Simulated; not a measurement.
# TaGe3Pd2: a trial structure relaxed, part 2 of 4

The task: take a trial cell of TaGe3Pd2 to zero force and stress.

DFT PBE, scalar-relativistic, plane waves, PAW. Earlier steps stand in the parts before.

## Step 3: Coarse relaxation

Input file input.yaml:

```yaml
crystal:
  lattice:
    - [5.9462915, 0.0, 0.0]
    - [-2.97314575, 5.1496395, 0.0]
    - [0.0, 0.0, 3.28256463]
  atoms:
    - { symbol: Ta, position: [0.0, 0.0, 0.0] }
    - { symbol: Ge, position: [0.5, 0.0, 0.5] }
    - { symbol: Ge, position: [0.5, 0.5, 0.5] }
    - { symbol: Ge, position: [0.0, 0.5, 0.5] }
    - { symbol: Pd, position: [0.33333333, 0.66666667, 0.0] }
    - { symbol: Pd, position: [0.66666667, 0.33333333, 0.0] }
basis:
  ecutwfc: 420
kpoints:
  mp_grid: { grid: [3, 3, 6] }
hamiltonian:
  xc: pbe
scf:
  occupations: { method: gaussian, width: 0.1 }
  lower_state_search: "off"
output:
  forces: true
  stress: true
  eigenvalues: true
relax:
  adjacent_minimum: "off"
  f_tol: 0.04
  max_steps: 70
  cell: { stress_tol: 0.4 }
```

Started as:

```console
> dft run input.yaml --threads 1 --pin off --max-ram 2560MiB --backend cpu --events-out ev --progress --plain --runs-dir out
```

Output:

```text
Warning: RAYON_NUM_THREADS=1 ignored (pool sized by the plan → 1); use --threads N
Engine: dft, x86_64-unknown-linux-gnu
Pseudopotentials: kind: paw
Pseudopotential: Ta, paw, valence charge 13, recommended cutoff 420 eV (normal), Ta.paw
Pseudopotential: Ge, paw, valence charge 14, recommended cutoff 420 eV (normal), Ge.paw
Pseudopotential: Pd, paw, valence charge 18, recommended cutoff 420 eV (normal), Pd.paw
Functional definition: PBE
  parameter kappa = 0.804
  parameter beta = 0.06672455060314922
  exchange = pbe_x(kappa = kappa, mu = beta*pi^2/3)
  correlation = pbe_c(beta = beta)
Crystal: 6 atoms, lattice volume = 100.516 Å³
Basis set: ecut = 420 eV, 1955 PW (Γ), exchange–correlation on 80×80×48 points (8 copies of the dense FFT grid, shifted against one another)
Bands: 55, of which v1, the nominal top of the filled ones, is band 46 counted from 1 (45 counted from 0)
Symmetry: 24 space group operations
Space group: P6/mmm (ITA 191), of the structure as read, at distance tolerance 4.6e-5 Å
k-points: 12 of 54
Non-local potential: Ta, projectors of the file, l = 0: 3, l = 1: 2, l = 2: 2, l = 3: 1
Non-local potential: Ge, projectors of the file, l = 0: 2, l = 1: 2, l = 2: 3, l = 3: 1
Non-local potential: Pd, projectors of the file, l = 0: 2, l = 1: 2, l = 2: 2, l = 3: 1
PAW form: soft (Blöchl's): semilocal exchange-correlation on the pseudo side does not see the compensation charge
PAW one-centre angular grid: Ta, 590 points (default); XC on 64 Gauss nodes
PAW one-centre angular grid: Ge, 590 points (default); XC on 64 Gauss nodes
PAW one-centre angular grid: Pd, 590 points (default); XC on 64 Gauss nodes
Initial density: superposition of atomic densities (neutral atoms: chi_scale 0, normalization atom), corrected by the library's trained network
Initial wavefunctions: pseudopotential atomic-orbital guess
Functional: x = pbe(κ = 0.804, μ = 0.2195149727645171), c = pbe(β = 0.06672455060314922)
SCF iter   1: F=—  HF=-36758.633180 eV  |F-HF|=—  |Δ(HF+E_count)|=         —  Δρ=5.67e-3  dr2=7.21e-2  ethr=1.77e-3  ⟨swp⟩=5.8  Hψ=2350  notcnv=0
preconditioner: auto → Kerker (q_TF=auto, 2.683 Å⁻¹)  [metal: Δε(μ)=0.017 eV  Ē_g=16.489 eV  σ=0.100 eV  W_gap=0.10  n_scr=32 (ndim 8)  ℏωp=30.3 eV  f_vac=0.000  D(μ)=9.74/eV (n_scr^D=124)]
SCF iter   2: F=—  HF=-36758.629192 eV  |F-HF|=—  |Δ(HF+E_count)|=   3.99e-3  Δρ=3.25e-3  dr2=2.32e-2  ethr=7.93e-5  ⟨swp⟩=1.0  Hψ=768  notcnv=0
SCF iter   3: F=—  HF=-36758.626986 eV  |F-HF|=—  |Δ(HF+E_count)|=   2.21e-3  Δρ=7.70e-4  dr2=8.11e-4  ethr=2.55e-5  ⟨swp⟩=1.6  Hψ=647  notcnv=0
SCF iter   4: F=—  HF=-36758.626687 eV  |F-HF|=—  |Δ(HF+E_count)|=   2.99e-4  Δρ=3.04e-4  dr2=5.47e-5  ethr=8.92e-7  ⟨swp⟩=2.0  Hψ=1030  notcnv=0
SCF iter   5: F=—  HF=-36758.626624 eV  |F-HF|=—  |Δ(HF+E_count)|=   6.27e-5  Δρ=6.18e-5  dr2=7.42e-6  ethr=6.01e-8  ⟨swp⟩=2.0  Hψ=1043  notcnv=0
SCF iter   6: F=—  HF=-36758.626624 eV  |F-HF|=—  |Δ(HF+E_count)|=   4.36e-8  Δρ=2.21e-5  dr2=6.79e-7  ethr=8.15e-9  ⟨swp⟩=1.3  Hψ=639  notcnv=0
SCF iter   7: F=-36758.626624 eV  HF=-36758.626624 eV  |F-HF|=2.14e-8  |Δ(HF+E_count)|=   2.45e-8  Δρ=4.14e-6  dr2=2.73e-8  ethr=1.10e-10  ⟨swp⟩=7.6  Hψ=2335  notcnv=0
SCF 1 converged in 7 iterations: F = -36758.626624 eV  dr2 = 2.73e-8
relax step   1: F+E_penalty+E_count = -36758.62662374 eV  Δ(F+E_penalty+E_count) = +0.000e0 eV  max|allowed force component| = 2.313e-17 eV/Å  Δτ_max = 0.0000 Å  P = +20.010 GPa  Ω = 100.516 Å³  (7 SCF iters, dr2 threshold 1.00e-7 eV, accepted)
Crystal: 6 atoms, lattice volume = 108.101 Å³
Basis set: ecut = 420 eV, 2105 PW (Γ), exchange–correlation on 80×80×48 points (8 copies of the dense FFT grid, shifted against one another)
Initial density: handed on by an earlier stage of this run
Initial wavefunctions: those handed on with the density
iter 1 solved again at ethr=2.34e-3 eV; its pass at ethr=3.10e-3 eV (dr2=2.13e0 eV) is discarded
SCF iter   1: F=—  HF=-36759.688571 eV  |F-HF|=—  |Δ(HF+E_count)|=         —  Δρ=2.42e-2  dr2=2.14e0  ethr=2.34e-3  ⟨swp⟩=1.0  Hψ=2833  notcnv=0
preconditioner: auto → Kerker (q_TF=auto, 2.651 Å⁻¹)  [metal: Δε(μ)=0.058 eV  Ē_g=16.208 eV  σ=0.100 eV  W_gap=0.30  n_scr=32 (ndim 8)  ℏωp=29.2 eV  f_vac=0.000  D(μ)=6.01/eV (n_scr^D=56)]
SCF iter   2: F=—  HF=-36759.535015 eV  |F-HF|=—  |Δ(HF+E_count)|=   1.54e-1  Δρ=1.11e-2  dr2=5.64e-1  ethr=2.34e-3  ⟨swp⟩=1.2  Hψ=664  notcnv=0
SCF iter   3: F=—  HF=-36759.480974 eV  |F-HF|=—  |Δ(HF+E_count)|=   5.40e-2  Δρ=2.24e-3  dr2=1.19e-2  ethr=6.19e-4  ⟨swp⟩=1.2  Hψ=752  notcnv=0  defer=1
SCF iter   4: F=—  HF=-36759.479629 eV  |F-HF|=—  |Δ(HF+E_count)|=   1.35e-3  Δρ=7.21e-4  dr2=7.05e-4  ethr=1.31e-5  ⟨swp⟩=2.0  Hψ=932  notcnv=0  defer=1
SCF iter   5: F=—  HF=-36759.479255 eV  |F-HF|=—  |Δ(HF+E_count)|=   3.75e-4  Δρ=3.39e-4  dr2=1.82e-4  ethr=7.75e-7  ⟨swp⟩=2.0  Hψ=1022  notcnv=0  defer=1
SCF iter   6: F=—  HF=-36759.479175 eV  |F-HF|=—  |Δ(HF+E_count)|=   7.93e-5  Δρ=1.13e-4  dr2=1.61e-5  ethr=2.00e-7  ⟨swp⟩=2.0  Hψ=986  notcnv=0  defer=1
SCF iter   7: F=-36759.479173 eV  HF=-36759.479173 eV  |F-HF|=4.46e-8  |Δ(HF+E_count)|=   1.77e-6  Δρ=1.89e-5  dr2=2.71e-7  ethr=6.59e-10  ⟨swp⟩=7.0  Hψ=3076  notcnv=0
SCF 2 converged in 7 iterations: F = -36759.479173 eV  dr2 = 2.71e-7
relax step   2: F+E_penalty+E_count = -36759.47917343 eV  Δ(F+E_penalty+E_count) = -8.525e-1 eV  max|allowed force component| = 4.857e-17 eV/Å  Δτ_max = 0.0000 Å  P = +6.713 GPa  Ω = 108.101 Å³  energy of the carried Pulay correction = -2.902e-3 eV  (7 SCF iters, dr2 threshold 6.00e-7 eV, accepted)
Crystal: 6 atoms, lattice volume = 110.566 Å³
Basis set: ecut = 420 eV, 2125 PW (Γ), exchange–correlation on 80×80×48 points (8 copies of the dense FFT grid, shifted against one another)
iter 1 solved again at ethr=4.50e-4 eV; its pass at ethr=3.10e-3 eV (dr2=4.09e-1 eV) is discarded
SCF iter   1: F=—  HF=-36759.892353 eV  |F-HF|=—  |Δ(HF+E_count)|=         —  Δρ=1.07e-2  dr2=4.08e-1  ethr=4.50e-4  ⟨swp⟩=1.0  Hψ=2836  notcnv=0
preconditioner: auto → Kerker (q_TF=auto, 2.641 Å⁻¹)  [metal: Δε(μ)=0.052 eV  Ē_g=15.907 eV  σ=0.100 eV  W_gap=0.28  n_scr=32 (ndim 8)  ℏωp=28.9 eV  f_vac=0.000  D(μ)=8.64/eV (n_scr^D=112)]
SCF iter   2: F=—  HF=-36759.864129 eV  |F-HF|=—  |Δ(HF+E_count)|=   2.82e-2  Δρ=5.00e-3  dr2=1.05e-1  ethr=4.48e-4  ⟨swp⟩=1.0  Hψ=660  notcnv=0
SCF iter   3: F=—  HF=-36759.854259 eV  |F-HF|=—  |Δ(HF+E_count)|=   9.87e-3  Δρ=1.05e-3  dr2=1.85e-3  ethr=1.16e-4  ⟨swp⟩=1.2  Hψ=662  notcnv=0
SCF iter   4: F=—  HF=-36759.854042 eV  |F-HF|=—  |Δ(HF+E_count)|=   2.17e-4  Δρ=3.73e-4  dr2=1.84e-4  ethr=2.03e-6  ⟨swp⟩=2.0  Hψ=1043  notcnv=0
SCF iter   5: F=—  HF=-36759.853864 eV  |F-HF|=—  |Δ(HF+E_count)|=   1.78e-4  Δρ=1.57e-4  dr2=3.41e-5  ethr=2.02e-7  ⟨swp⟩=2.0  Hψ=1045  notcnv=0
SCF iter   6: F=—  HF=-36759.853852 eV  |F-HF|=—  |Δ(HF+E_count)|=   1.23e-5  Δρ=6.01e-5  dr2=3.46e-6  ethr=3.75e-8  ⟨swp⟩=2.0  Hψ=1037  notcnv=0
SCF iter   7: F=-36759.853852 eV  HF=-36759.853852 eV  |F-HF|=8.64e-8  |Δ(HF+E_count)|=   1.68e-7  Δρ=1.10e-5  dr2=1.77e-7  ethr=6.59e-10  ⟨swp⟩=5.6  Hψ=2502  notcnv=0
SCF 3 converged in 7 iterations: F = -36759.853852 eV  dr2 = 1.77e-7
relax step   3: F+E_penalty+E_count = -36759.85385177 eV  Δ(F+E_penalty+E_count) = -3.747e-1 eV  max|allowed force component| = 2.660e-17 eV/Å  Δτ_max = 0.0000 Å  P = +1.311 GPa  Ω = 110.566 Å³  energy of the carried Pulay correction = -3.878e-3 eV  (7 SCF iters, dr2 threshold 6.00e-7 eV, accepted)
[... from here on, the SCF cycles and remarks between the steps are left out ...]
relax step   4: F+E_penalty+E_count = -36760.20787946 eV  Δ(F+E_penalty+E_count) = -3.540e-1 eV  max|allowed force component| = 4.086e-17 eV/Å  Δτ_max = 0.0000 Å  P = -0.391 GPa  Ω = 109.901 Å³  energy of the carried Pulay correction = -3.759e-3 eV  (7 SCF iters, dr2 threshold 6.00e-7 eV, accepted)
relax step   5: F+E_penalty+E_count = -36760.58596259 eV  Δ(F+E_penalty+E_count) = -3.781e-1 eV  max|allowed force component| = 5.320e-17 eV/Å  Δτ_max = 0.0000 Å  P = -0.981 GPa  Ω = 107.420 Å³  energy of the carried Pulay correction = -2.994e-3 eV  (7 SCF iters, dr2 threshold 6.00e-7 eV, accepted)
relax step   6: F+E_penalty+E_count = -36760.73236879 eV  Δ(F+E_penalty+E_count) = -1.464e-1 eV  max|allowed force component| = 7.247e-17 eV/Å  Δτ_max = 0.0000 Å  P = +0.185 GPa  Ω = 103.725 Å³  energy of the carried Pulay correction = -1.758e-3 eV  (7 SCF iters, dr2 threshold 6.00e-7 eV, accepted)
relax step   7: F+E_penalty+E_count = -36760.73387435 eV  Δ(F+E_penalty+E_count) = -1.506e-3 eV  max|allowed force component| = 3.701e-17 eV/Å  Δτ_max = 0.0000 Å  P = +0.034 GPa  Ω = 104.062 Å³  energy of the carried Pulay correction = -1.874e-3 eV  (6 SCF iters, dr2 threshold 6.00e-7 eV, accepted)
relax step   8: F+E_penalty+E_count = -36760.92908073 eV  Δ(F+E_penalty+E_count) = -1.952e-1 eV  max|allowed force component| = 4.549e-17 eV/Å  Δτ_max = 0.0000 Å  P = +2.641 GPa  Ω = 104.062 Å³  stress off target by 7.21e0 GPa  SCF on the basis re-selected at this cell (its energy is not comparable with the rows above)  (7 SCF iters)
relax step   9: F+E_penalty+E_count = -36761.00758604 eV  Δ(F+E_penalty+E_count) = -7.851e-2 eV  max|allowed force component| = 2.082e-17 eV/Å  Δτ_max = 0.0000 Å  P = -2.007 GPa  Ω = 107.637 Å³  energy of the carried Pulay correction = -1.588e-3 eV  (8 SCF iters, dr2 threshold 6.00e-7 eV, accepted)
relax step  10: F+E_penalty+E_count = -36761.03166788 eV  Δ(F+E_penalty+E_count) = -2.408e-2 eV  max|allowed force component| = 1.118e-17 eV/Å  Δτ_max = 0.0000 Å  P = -0.077 GPa  Ω = 105.570 Å³  energy of the carried Pulay correction = -8.043e-4 eV  (6 SCF iters, dr2 threshold 6.00e-7 eV, accepted)
Basis set: ecut = 420 eV, 2061 PW (Γ), exchange–correlation on 72×72×60 points (8 copies of the dense FFT grid, shifted against one another)
iter 1 solved again at ethr=8.26e-8 eV; its pass at ethr=3.10e-3 eV (dr2=7.51e-5 eV) is discarded
SCF iter   1: F=—  HF=-36761.030422 eV  |F-HF|=—  |Δ(HF+E_count)|=         —  Δρ=8.07e-4  dr2=1.58e-5  ethr=8.26e-8  ⟨swp⟩=3.2  Hψ=3808  notcnv=0
preconditioner: auto → Kerker (q_TF=auto, 2.662 Å⁻¹)  [metal: Δε(μ)=0.106 eV  Ē_g=15.949 eV  σ=0.100 eV  W_gap=0.50  n_scr=26 (ndim 8)  ℏωp=29.6 eV  f_vac=0.000  D(μ)=4.79/eV (n_scr^D=44)]
SCF iter   2: F=—  HF=-36761.031913 eV  |F-HF|=—  |Δ(HF+E_count)|=   1.49e-3  Δρ=4.10e-4  dr2=4.06e-6  ethr=1.73e-8  ⟨swp⟩=1.7  Hψ=668  notcnv=0
SCF iter   3: F=—  HF=-36761.032437 eV  |F-HF|=—  |Δ(HF+E_count)|=   5.24e-4  Δρ=5.71e-6  dr2=3.62e-8  ethr=4.46e-9  ⟨swp⟩=1.4  Hψ=665  notcnv=0
SCF iter   4: F=—  HF=-36761.032437 eV  |F-HF|=—  |Δ(HF+E_count)|=   3.09e-9  Δρ=2.79e-6  dr2=1.25e-8  ethr=3.98e-11  ⟨swp⟩=2.0  Hψ=1052  notcnv=0
iter 5 did not close the SCF: its close was put off for the readings that it lacked (scf_convergence_deferred on its scf_iter line)
SCF iter   5: F=-36761.032437 eV  HF=-36761.032437 eV  |F-HF|=1.25e-9  |Δ(HF+E_count)|=  7.28e-10  Δρ=1.29e-6  dr2=2.92e-9  ethr=1.37e-11  ⟨swp⟩=2.5  Hψ=973  notcnv=0
SCF iter   6: F=-36761.032437 eV  HF=-36761.032437 eV  |F-HF|=3.27e-10  |Δ(HF+E_count)|=  2.26e-10  Δρ=4.94e-7  dr2=4.42e-10  ethr=3.20e-12  ⟨swp⟩=2.0  Hψ=2364  notcnv=0
SCF 11 converged in 6 iterations: F = -36761.032437 eV  dr2 = 4.42e-10
relax step  11: F+E_penalty+E_count = -36761.03243700 eV  Δ(F+E_penalty+E_count) = -7.691e-4 eV  max|allowed force component| = 1.156e-17 eV/Å  Δτ_max = 0.0000 Å  P = -0.085 GPa  Ω = 105.570 Å³  stress off target by 1.32e-1 GPa  SCF on the basis re-selected at this cell (its energy is not comparable with the rows above)  (6 SCF iters)
basis re-selected at this cell: Δ(F+E_penalty+E_count) = -7.691e-4 eV, ΔP = -0.007 GPa vs the last step (what re-selecting the basis moved, of the pressure what is left beyond the Pulay correction that the steps carried, after the strain that the cell walked since its last selection, with what the two solves' SCF thresholds leave and, on support functions, any second-order correction that the steps lacked; it is no measure of the basis error at this ecutwfc). The dense FFT grid was sized anew with the basis: this SCF ran on 36×36×30 points, the steps before it on 40×40×30, so part of this shift can come from that change (see relax.cell in the input reference). This SCF's stress stands 1.32e-1 GPa from its target on what of the cell is left free (relax.cell.stress_tol is 4.00e-1 GPa) and its largest allowed force component is 1.16e-17 eV/Å (relax.f_tol is 4.00e-2 eV/Å): within both
SCF converged after 6 iterations
Free energy (F): -36761.032437 eV
Harris-Foulkes:  -36761.032437 eV  (|F-HF|=3.27e-10)
Internal energy: -36761.008506 eV  (E = F + TS)
E sigma→0 (E₀):  -36761.020472 eV
Entropy (-TS):   -0.023931 eV (-3.988 meV/atom)
Fermi energy:    15.338506 eV
--- Per-component energies (eV) ---
  E_band       = -819.395544
  E_kinetic    = 1724.421431
  E_local      = -11770.526224  (includes V_loc(G=0)·N_el)
  E_nonlocal   = 1698.214391
  E_hartree    = 5024.483570
  E_xc         = -782.302214
  E_vxc        = -820.807086  (∫ρ·V_xc dr)
  E_paw        = -21950.714032  (= ΣΔE_a)
  E_vpaw       = -1699.665037  (= ΣTr[D̂ρ^β])
  E_aug_tail   = 0.001418  (compensation charges beyond the density's cutoff)
  E_ewald      = -10704.586847
  E_smearing   = -0.023931  (= −TS)
  E_closure    = 0.000000  (closes the sum)
  Σ components = -36761.032437   (vs F -36761.032437, Δ=0.00e0)
--- Forces (eV/Å), atoms counted from 1 ---
  atom   1  Ta     0.00000000    -0.00000000     0.00000000
  atom   2  Ge    -0.00000000    -0.00000000     0.00000000
  atom   3  Ge    -0.00000000     0.00000000     0.00000000
  atom   4  Ge     0.00000000     0.00000000     0.00000000
  atom   5  Pd    -0.00000000    -0.00000000     0.00000000
  atom   6  Pd     0.00000000     0.00000000     0.00000000
  max |Σ_I F_I| component: 6.00e-29 eV/Å
--- Stress (GPa, compression-positive) ---
       -0.061465       0.000000       0.000000
       -0.000000      -0.061465       0.000000
        0.000000       0.000000      -0.131535
  P = ⅓ Tr σ = -0.0848 GPa (-0.848 kbar)
--- Band table (eV; the first three rows and the last of 12) ---
  k-point 0: bands = ["-69.8707", "-69.8654", "-54.2124", "-35.7131", "-35.7050", "-35.5933", "-35.5933", "-35.5517", "-35.5517", "-20.5817", "-20.5764", "-20.5764", "-9.6953", "-9.6441", "-9.6441", "-9.5815", "-9.5112", "-9.5112", "-9.5088", "-9.4646", "-9.4646", "-9.4477", "-9.4477", "-9.4326", "-9.4164", "-9.4164", "-9.3742", "2.5080", "7.8796", "8.3020", "8.3020", "9.9929", "10.4461", "10.4461", "10.6669", "10.6669", "11.7702", "11.7702", "12.0720", "12.0720", "12.1436", "13.4881", "13.4881", "13.6484", "14.0948", "15.4378", "15.4378", "15.4656", "15.4656", "15.7759", "19.7394", "20.1800", "20.1800", "20.6888", "22.1229"]
  k-point 1: bands = ["-69.8707", "-69.8654", "-54.2124", "-35.7136", "-35.7051", "-35.5932", "-35.5932", "-35.5517", "-35.5517", "-20.5839", "-20.5763", "-20.5763", "-9.6945", "-9.6440", "-9.6440", "-9.5853", "-9.5102", "-9.5102", "-9.5073", "-9.4648", "-9.4648", "-9.4477", "-9.4477", "-9.4328", "-9.4164", "-9.4164", "-9.3742", "2.6957", "8.1474", "8.1474", "8.1605", "9.6379", "10.5645", "10.5645", "10.6735", "10.6735", "11.3618", "11.6741", "11.6741", "12.2102", "12.2102", "13.5941", "13.5941", "13.6982", "14.0827", "15.2518", "15.2518", "15.7650", "15.7650", "16.7778", "19.2152", "19.5408", "19.5408", "20.1856", "21.7902"]
  k-point 2: bands = ["-69.8707", "-69.8654", "-54.2123", "-35.7146", "-35.7054", "-35.5931", "-35.5931", "-35.5517", "-35.5517", "-20.5881", "-20.5759", "-20.5759", "-9.6930", "-9.6438", "-9.6438", "-9.5928", "-9.5081", "-9.5081", "-9.5042", "-9.4652", "-9.4652", "-9.4476", "-9.4476", "-9.4330", "-9.4164", "-9.4164", "-9.3742", "3.1500", "7.9032", "7.9032", "8.5032", "8.9156", "10.3453", "10.3453", "10.9771", "11.0058", "11.0058", "11.6119", "11.6119", "12.6111", "12.7102", "12.7102", "13.6082", "13.6082", "14.6717", "14.6717", "15.0502", "16.6865", "16.6865", "17.5889", "18.0606", "18.7739", "18.7739", "19.6405", "20.1726"]
  k-point 11: bands = ["-69.8680", "-69.8680", "-54.2123", "-35.7103", "-35.7103", "-35.5969", "-35.5724", "-35.5724", "-35.5476", "-20.5901", "-20.5762", "-20.5762", "-9.6104", "-9.5868", "-9.5868", "-9.5395", "-9.5395", "-9.5040", "-9.5040", "-9.4799", "-9.4758", "-9.4668", "-9.4578", "-9.4578", "-9.4534", "-9.4534", "-9.4467", "4.8271", "4.8271", "6.8864", "9.7282", "9.7282", "10.4879", "10.8594", "10.8594", "11.3006", "11.3006", "11.6611", "11.7148", "12.3553", "12.3553", "12.8273", "13.0720", "14.5120", "14.5120", "14.9135", "15.6542", "15.6542", "16.1276", "16.9110", "16.9110", "19.4509", "19.4509", "19.5165", "21.0584"]
--- Relaxed structure (9 steps of the walk, 9 accepted, 2 SCFs on fresh bases) ---
  F+E_penalty+E_count = -36761.03243700 eV   max|allowed force component| = 1.156e-17 eV/Å   (the final SCF, on the basis selected at the relaxed cell)
  cell:  # Å, volume = 105.5700 Å³
    - [5.3509060422141905, -6.0254859644805835e-34, 0.0]
    - [-2.6754530211070953, 4.634020565821137, 0.0]
    - [0.0, 0.0, 4.257506664746552]
  atoms:
    - { symbol: Ta, position: [1.1464282790541059e-35, 5.194349432105145e-35, 0.0] }
    - { symbol: Ge, position: [0.49999999999999994, 8.466789574331389e-35, 0.49999999999999994] }
    - { symbol: Ge, position: [0.5, 0.5, 0.49999999999999994] }
    - { symbol: Ge, position: [2.7755575615628914e-17, 0.5, 0.49999999999999994] }
    - { symbol: Pd, position: [0.3333333333333333, 0.6666666666666666, 0.0] }
    - { symbol: Pd, position: [0.6666666666666666, 0.3333333333333333, 0.0] }
```

It took 1.9 min on 1 thread of Intel Xeon at 2.50GHz (Skylake/Cascade Lake), shared host; peak memory 0.45 GiB.

Relaxation path:

```csv
step,E - E(step 1) (eV/cell),largest force component (eV/Å),pressure (GPa),volume (Å³)
1,0.0000,0.0000,20.01,100.52
2,-0.8525,0.0000,6.71,108.10
3,-1.2272,0.0000,1.31,110.57
4,-1.5813,0.0000,-0.39,109.90
5,-1.9593,0.0000,-0.98,107.42
6,-2.1057,0.0000,0.18,103.72
7,-2.1073,0.0000,0.03,104.06
8,-2.3025,0.0000,2.64,104.06
9,-2.3810,0.0000,-2.01,107.64
10,-2.4050,0.0000,-0.08,105.57
11,-2.4058,0.0000,-0.08,105.57
```

Step 1 is the start. Steps 8, 11 each repeat the geometry before them on a plane-wave basis chosen anew, so the energy can jump there without any move.

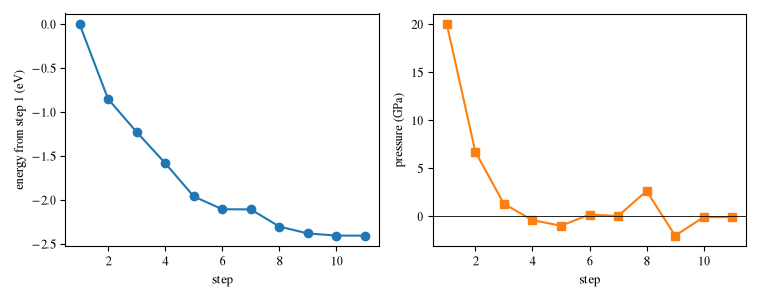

Energy and pressure along the relaxation.

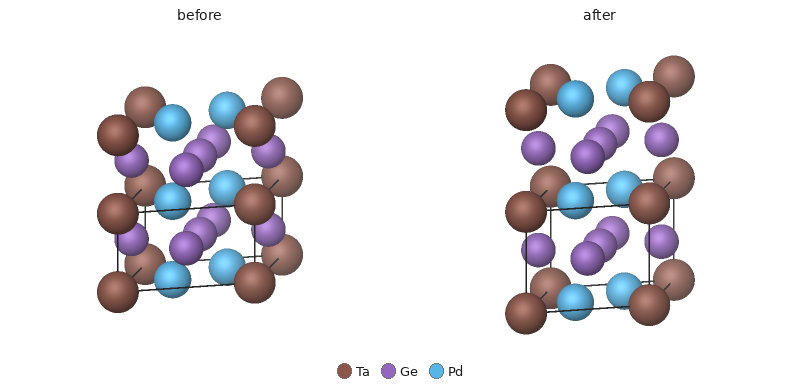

Before and after, at one scale.

|  | before | after | change |
| --- | --- | --- | --- |
| a (Å) | 5.946 | 5.351 | -10.0 % |
| b (Å) | 5.946 | 5.351 | -10.0 % |
| c (Å) | 3.283 | 4.258 | +29.7 % |
| volume (Å³/atom) | 16.75 | 17.60 | +5.0 % |
| shortest distance (Å) | 2.375 | 2.630 | +10.7 % |
| space group (0.01 Å) | P6/mmm | P6/mmm | same |

The run keeps the 24 symmetry operations of the start, so it could not have lowered the symmetry.

(Continued in part 3 of 4.)
